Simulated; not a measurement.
# Which axis? Three views of SrAlGeH

SrAlGeH (space group P3m1, No. 156); a = 4.190 Å and c = 4.757 Å. This is the relaxed structure, by LDA.

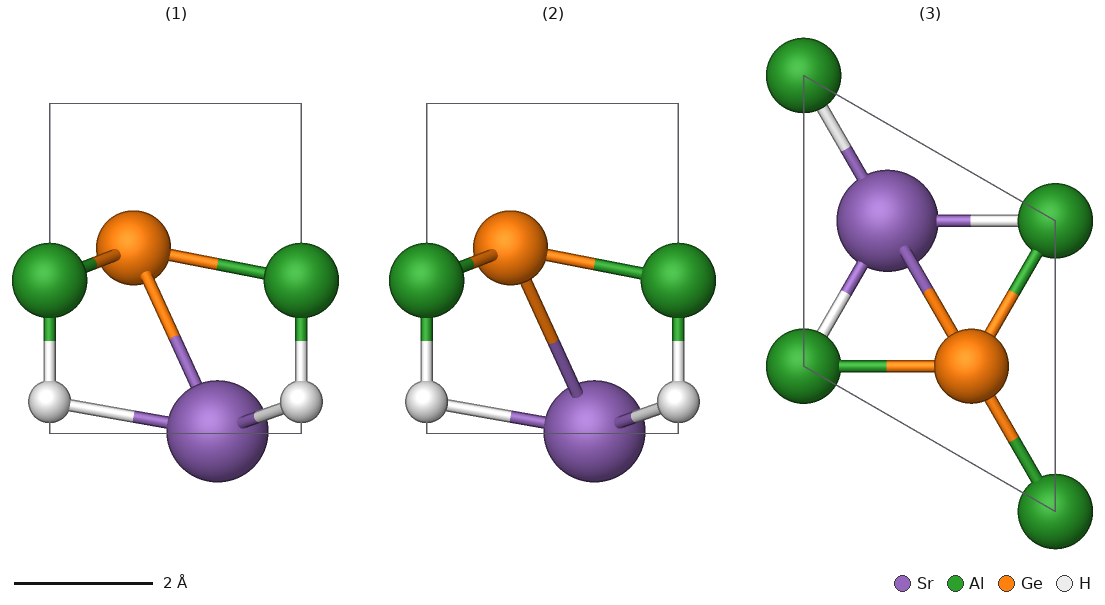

**Which panel looks down c?** Panel (3). Down c the outline of a hexagonal cell is a rhombus with angles of 60° and 120°, 4.19 Å on a side. The other two show rectangles of 3.63 by 4.76 Å, since a and b make an angle of 120° and so one of them is seen foreshortened.

Atoms that lie behind one another merge in such a view: the 10 balls drawn show at 6 places down a, 6 places down b and 6 places down c.

Whether SrAlGeH takes this structure at room conditions isn't tested here.

The run (cell relaxation, LDA, SrAlGeH, 4 atoms, k-mesh 9×9×6, cutoff 420 eV) took 22 s on 4 threads of Arm Neoverse V2, shared host.
